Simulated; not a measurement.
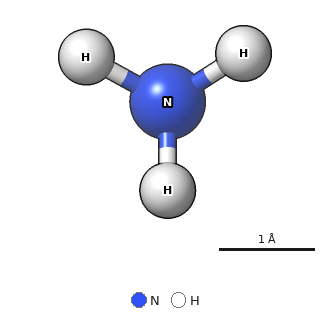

Figure 1. The structure as given in the input (ball-and-stick view, seen on its broad side).

# Run report: NH3, geometry relaxation

System: NH3.
Method: RKS PBE0-D4/def2-TZVP.

Figures and captions count atoms from 1; the log counts them from 0 in places.

## Input
```yaml
crystal:
  periodic: [false, false, false]
  atoms:
    - {symbol: N, position_ang: [1.445065, 0.011878, -0.288848]}
    - {symbol: H, position_ang: [1.805593, 0.734503, 0.324345]}
    - {symbol: H, position_ang: [1.566493, 0.294648, -1.255105]}
    - {symbol: H, position_ang: [1.971561, -0.841391, -0.131380]}
basis:
  gaussian: {orbitals: def2-TZVP}
hamiltonian: {xc: pbe0, dispersion: d4}
relax: {f_tol: 0.005, max_steps: 200}
```

Run as:
```bash
dft run in.yaml --threads 8 --pin off --events-out ev --progress --plain --max-ram 19148MiB
```

## Output
```
Functional definition: PBE0
  name "PBE0"
  cite "Adamo & Barone, J. Chem. Phys. 110, 6158 (1999) doi:10.1063/1.478522"
  cite "Perdew, Burke & Ernzerhof, Phys. Rev. Lett. 77, 3865 (1996) doi:10.1103/PhysRevLett.77.3865"
  parent pbe
  parameter a = 0.25
  parameter kappa = 0.804
  parameter beta = 0.06672455060314922
  exchange = (1 - a)*pbe_x(kappa = kappa, mu = beta*pi^2/3) + a*exact_x
  correlation = pbe_c(beta = beta)
287 factors; their error is unknown
mean field evaluation 1: about -1532.4376 eV, gradient 5.4e1 eV
mean field evaluation 2: about -1527.9695 eV, gradient 6.8e1 eV
mean field evaluation 4: about -1537.7946 eV, gradient 1.2e-1 eV
mean field evaluation 8: about -1537.7929 eV, gradient 2.2e-1 eV
mean field -1537.79301103 eV, -56.5128508019 hartree, gradient 5.1e-6 eV, S^2 0.000000; 0 other end points of the search recorded, 0 dependent functions left out
the calculation of the forces begins
reference -1537.79302747 eV, -56.5128514061 hartree; 5, 5 occupied and 44, 44 virtual orbitals, 287 factors
relax step   1: F+E_penalty+E_count = -1537.80210586 eV  Δ(F+E_penalty+E_count) = +0.000e0 eV  max|allowed force component| = 2.106e-1 eV/Å  Δτ_max = 0.0000 Å  (21 SCF iters, accepted)
these checks for a lower state are left out or cut short: starts, cluster_reference, orbital_swaps, neighbouring_geometries, increment
287 factors; their error is unknown
mean field evaluation 16: about -1537.7979 eV, gradient 8.5e-1 eV
mean field -1537.79779505 eV, -56.5130266112 hartree, gradient 8.7e-6 eV, S^2 0.000000; 0 other end points of the search recorded, 0 dependent functions left out
the calculation of the forces begins
reference -1537.79781141 eV, -56.5130272124 hartree; 5, 5 occupied and 44, 44 virtual orbitals, 287 factors
relax step   2: F+E_penalty+E_count = -1537.80688663 eV  Δ(F+E_penalty+E_count) = -4.781e-3 eV  max|allowed force component| = 1.384e-1 eV/Å  Δτ_max = 0.0098 Å  (26 SCF iters, accepted)
these checks for a lower state are left out or cut short: starts, cluster_reference, orbital_swaps, neighbouring_geometries, increment
287 factors; their error is unknown
mean field -1537.79922614 eV, -56.5130792030 hartree, gradient 8.6e-6 eV, S^2 0.000000; 0 other end points of the search recorded, 0 dependent functions left out
the calculation of the forces begins
reference -1537.79924243 eV, -56.5130798017 hartree; 5, 5 occupied and 44, 44 virtual orbitals, 287 factors
relax step   3: F+E_penalty+E_count = -1537.80833287 eV  Δ(F+E_penalty+E_count) = -1.446e-3 eV  max|allowed force component| = 5.941e-2 eV/Å  Δτ_max = 0.0101 Å  (25 SCF iters, accepted)
these checks for a lower state are left out or cut short: starts, cluster_reference, orbital_swaps, neighbouring_geometries, increment
287 factors; their error is unknown
mean field evaluation 32: about -1537.7992 eV, gradient 2.2e-1 eV
mean field -1537.79930961 eV, -56.5130822703 hartree, gradient 8.6e-6 eV, S^2 0.000000; 0 other end points of the search recorded, 0 dependent functions left out
the calculation of the forces begins
reference -1537.79932588 eV, -56.5130828684 hartree; 5, 5 occupied and 44, 44 virtual orbitals, 287 factors
relax step   4: F+E_penalty+E_count = -1537.80842622 eV  Δ(F+E_penalty+E_count) = -9.335e-5 eV  max|allowed force component| = 5.565e-3 eV/Å  Δτ_max = 0.0027 Å  (26 SCF iters, accepted)
these checks for a lower state are left out or cut short: starts, cluster_reference, orbital_swaps, neighbouring_geometries, increment
287 factors; their error is unknown
mean field -1537.79931152 eV, -56.5130823406 hartree, gradient 8.6e-6 eV, S^2 0.000000; 0 other end points of the search recorded, 0 dependent functions left out
the calculation of the forces begins
reference -1537.79932780 eV, -56.5130829388 hartree; 5, 5 occupied and 44, 44 virtual orbitals, 287 factors
relax step   5: F+E_penalty+E_count = -1537.80842728 eV  Δ(F+E_penalty+E_count) = -1.064e-6 eV  max|allowed force component| = 1.514e-4 eV/Å  Δτ_max = 0.0001 Å  (26 SCF iters, accepted)
```

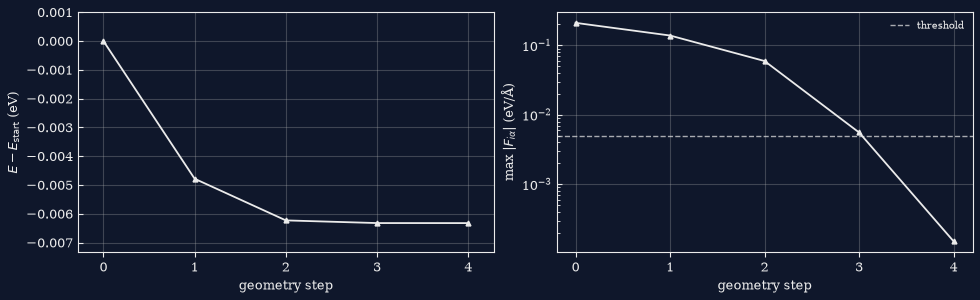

Figure 2. Progress of the relaxation, step by step (the first geometry is step 0 here and step 1 in the log).

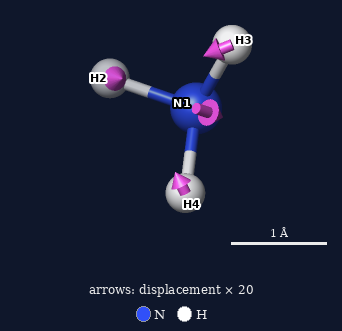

Figure 3. The starting structure with the displacements as pink arrows, magnified 20 times (ball-and-stick view, seen at a tilt). The two geometries are laid on each other by the best rigid fit. Over 4 geometry steps the energy falls by 0.006 eV. The largest force component goes from 0.21 to 0.00015 eV/Å. The atom that moves furthest after the best rigid fit is N1 (0.022 Å). Largest moves by element: N 0.022 Å, H 0.017 Å. Among the angles that change: H2–N1–H3 109.6° → 107.1°. (Atoms are counted from 1 in the order of the input.)

```
287 factors; their error is unknown
mean field -1537.79931152 eV, -56.5130823406 hartree, gradient 8.6e-6 eV, S^2 0.000000; 1 other end points of the search recorded, 0 dependent functions left out
the calculation of the forces begins
reference -1537.79932780 eV, -56.5130829388 hartree; 5, 5 occupied and 44, 44 virtual orbitals, 287 factors
Total energy: -1537.80844356 eV, -56.5134179368 hartree
Atom 0 at     1.424048     0.005834    -0.284115 Å, force     0.000010    -0.000151     0.000035 eV/Å
Atom 1 at     1.811937     0.727952     0.310347 Å, force     0.000010     0.000037    -0.000072 eV/Å
Atom 2 at     1.576822     0.295802    -1.242174 Å, force     0.000023     0.000070     0.000039 eV/Å
Atom 3 at     1.975905    -0.829950    -0.135046 Å, force    -0.000043     0.000044    -0.000002 eV/Å
Dipole moment:     0.341753     0.055152    -0.067107 e Å
```

## Trajectory as extended XYZ (Å, eV, eV/Å), 5 frames, from step=1 to step=5
```
4
Properties=species:S:1:pos:R:3:forces:R:3 step=1 energy=-1537.80211
N     1.4451    0.0119   -0.2888   -0.0980  -0.1144   0.0405
H     1.8056    0.7345    0.3243    0.0347  -0.1027  -0.1896
H     1.5665    0.2946   -1.2551    0.0912   0.0065   0.2009
H     1.9716   -0.8414   -0.1314   -0.0279   0.2106  -0.0517
4
Properties=species:S:1:pos:R:3:forces:R:3 step=2 energy=-1537.80689
N     1.4360    0.0090   -0.2868   -0.1384  -0.0713   0.0381
H     1.8082    0.7302    0.3164    0.0497   0.0123  -0.0401
H     1.5715    0.2949   -1.2472    0.0567   0.0279   0.0142
H     1.9730   -0.8344   -0.1334    0.0320   0.0312  -0.0122
4
Properties=species:S:1:pos:R:3:forces:R:3 step=3 energy=-1537.80833
N     1.4266    0.0062   -0.2846   -0.0594  -0.0092   0.0116
H     1.8111    0.7280    0.3107    0.0204   0.0236   0.0165
H     1.5759    0.2957   -1.2423    0.0132   0.0104  -0.0311
H     1.9751   -0.8303   -0.1348    0.0258  -0.0248   0.0030
4
Properties=species:S:1:pos:R:3:forces:R:3 step=4 energy=-1537.80843
N     1.4239    0.0058   -0.2841    0.0056   0.0019  -0.0013
H     1.8120    0.7280    0.3103   -0.0020  -0.0042  -0.0027
H     1.5769    0.2959   -1.2422   -0.0009  -0.0021   0.0048
H     1.9760   -0.8300   -0.1350   -0.0026   0.0044  -0.0008
4
Properties=species:S:1:pos:R:3:forces:R:3 step=5 energy=-1537.80843
N     1.4240    0.0058   -0.2841    0.0000  -0.0002   0.0000
H     1.8119    0.7280    0.3103    0.0000   0.0000  -0.0001
H     1.5768    0.2958   -1.2422    0.0000   0.0001   0.0000
H     1.9759   -0.8299   -0.1350    0.0000   0.0000   0.0000
```

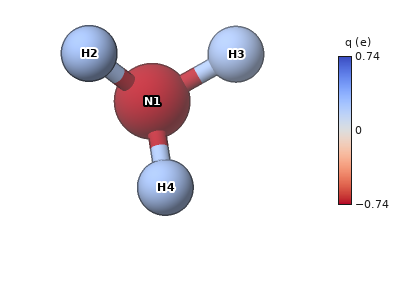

Figure 4. Mulliken charges, as the colour of each atom (ball-and-stick view, seen at an oblique angle; atoms are numbered from 1 in the order of the input; Mulliken charges depend strongly on the basis). By element: N −0.70 and H +0.23 e.

## Results in brief

| quantity | value |
| --- | --- |
| outcome | converged |
| total energy | −1537.8084 eV |
| mean-field energy | −1537.7993 eV |
| dispersion energy | −0.0091 eV |
| SCF solution under orbital rotations | stable |
| largest force (length of the vector) at the end | under 0.001 eV/Å |
| dipole moment | 1.69 D |
| hardware | 8 threads of Oxide Virtual Turin-like, 27 GiB of memory available, shared host |
| wall time | 2.2 s (CPU time 6.8 s) |
| peak memory | 0.55 GiB |
